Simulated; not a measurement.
# In on the Mg site in MgO: how the atoms around it move

In on the Mg site in MgO, a crystal with space group Fm3̄m: charge state −1, in a supercell of 54 atoms. The atoms were relaxed with r²SCAN.

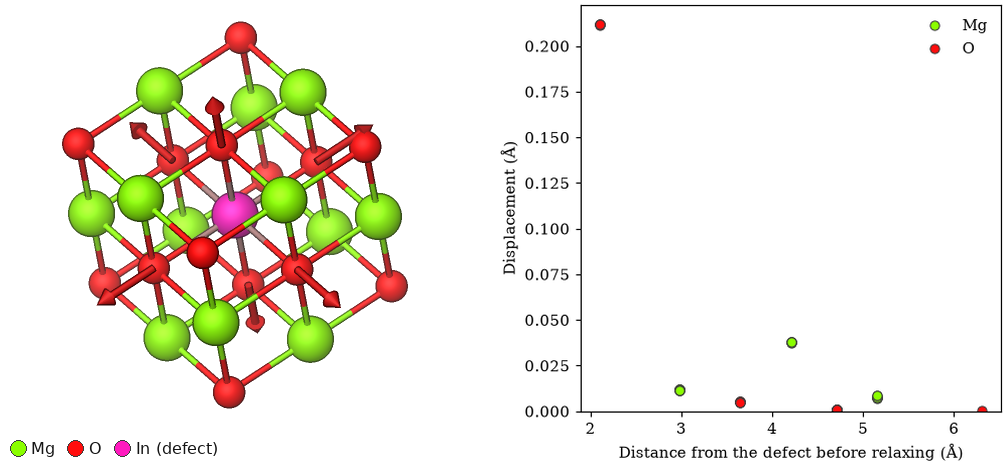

Left: the surroundings of the defect before relaxing, with arrows 7 times as long as the displacements. Right: how far each other atom moves.

The nearest neighbours of the In atom are six O. Their distance from it grows from 2.10 to 2.32 Å on average. The largest displacement of another atom is 0.21 Å; beyond 4.5 Å, half the shortest distance between a defect and its periodic image, no atom moves by more than 0.01 Å.

Cost of the run (relaxation of atoms, r2SCAN, Mg26InO27, 54 atoms, charge -1, k-mesh 1×1×1, cutoff 500 eV): 59 s of wall time on 4 threads of Arm Neoverse V2, shared host.
